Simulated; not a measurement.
# V_O(1) in CaAl₂SiO₆ by PBEsol and r²SCAN

An O vacancy (V_O(1)) in CaAl₂SiO₆ (C2), in a supercell of 80 atoms, run with PBEsol and with r²SCAN, both on PBEsol geometries, the first with 2 × 2 × 2 k-points, the second with 1 × 1 × 1 k-points. Chemical potentials are those of the pure elements in each functional. For O this is the O-rich limit, where the defect costs the most; other conditions shift all charge states alike. Each panel has its own valence edge at zero. The table lists the levels that lie inside the gap in both.

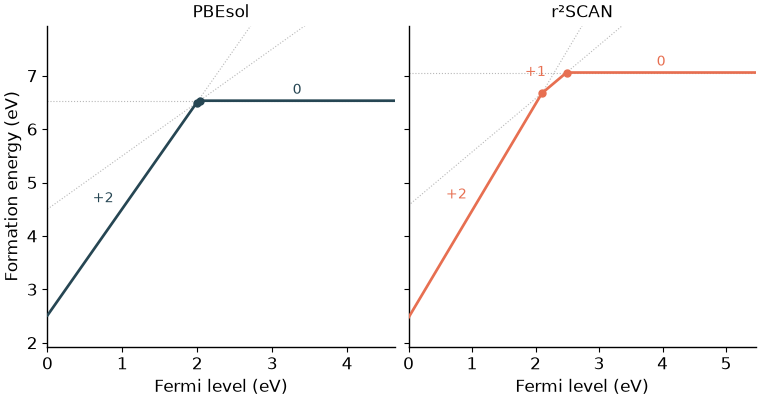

```
level above the valence edge (eV)  PBEsol  r²SCAN
                         ε(+2/+1)    1.99    2.10
                          ε(+1/0)    2.03    2.49
                              gap    4.63    5.47
```

The gap opens from 4.63 eV in PBEsol to 5.47 eV in r²SCAN. Through the gap the lowest state goes +2 → +1 → 0 in both. Of the levels inside both gaps, counted from each one's valence edge, ε(+1/0) moves the most, up by 0.46 eV. Under these conditions the neutral defect costs 6.53 eV in PBEsol and 7.06 eV in r²SCAN. The k-points differ too, so differences of a tenth of an eV needn't come from the functional. Charge states from +2 to −1 were run. Charges whose carriers would sit in a band of the host aren't drawn. Dotted lines continue the other charge states. Whether CaAl₂SiO₆ takes this structure at room conditions isn't tested here.

Unless a measurement is named, the values are calculated.

Wall times in the study that this comes from, which may hold more runs than are used here, all on 4 threads of Arm Neoverse N1, shared host:

| run | level | formula | atoms | charge | k-mesh | cutoff | runs | wall time |
| --- | --- | --- | --- | --- | --- | --- | --- | --- |
| SCF | PBEsol | CaAl2SiO6 | 20 to 80 | 0 | 1×1×1 to 5×5×6 | 420 eV | 3 | 27 to 97 s each |
| relaxation of atoms | PBEsol | CaAl2SiO6; Ca8Al16Si8O47 | 40 to 80 | 0 to +2 | 1×1×1 to 1×1×2 | 420 eV | 5 | 30 s to 3.9 min each |
| relaxation of atoms | PBEsol, spin-polarised | Ca8Al16Si8O47 | 79 | -1 to +1 | 1×1×1 | 420 eV | 2 | 4 to 4.5 min each |
| SCF and bands | PBEsol | CaAl2SiO6 | 20 | 0 | 5×5×6 | 420 eV | 2 | 4.7 to 4.8 min each |
| SCF and fields at the nuclei, from a saved state | PBEsol, spin-polarised | Ca8Al16Si8O47 | 79 | -1 to +1 | 2×2×2 | 420 eV | 2 | 5.9 to 6.1 min each |
| SCF, from a saved state | PBEsol | Ca8Al16Si8O47 | 79 | 0 to +2 | 2×2×2 | 420 eV | 5 | 2.1 to 2.8 min each |
| place-levels (post-processing) | PBEsol | Ca8Al16Si8O47 | 79 | 0 | – | – | 1 | 0.78 s |
| SCF and fields at the nuclei | r2SCAN, spin-polarised | Ca8Al16Si8O47 | 79 | -1 to +1 | 1×1×1 | 500 eV | 2 | 3.1 to 3.4 min each |
| SCF | r2SCAN | Ca8Al16Si8O47; CaAl2SiO6 | 40 to 79 | 0 to +2 | 1×1×1 to 1×1×2 | 500 eV | 3 | 41 to 76 s each |
| SCF and bands | r2SCAN | CaAl2SiO6 | 20 | 0 | 5×5×6 | 500 eV | 1 | 7.5 min |
| place-levels (post-processing) | r2SCAN | Ca8Al16Si8O47 | 79 | 0 | – | – | 1 | 0.5 s |

Each time is that of one step. Some steps read the files of earlier runs, which need not all be listed here.
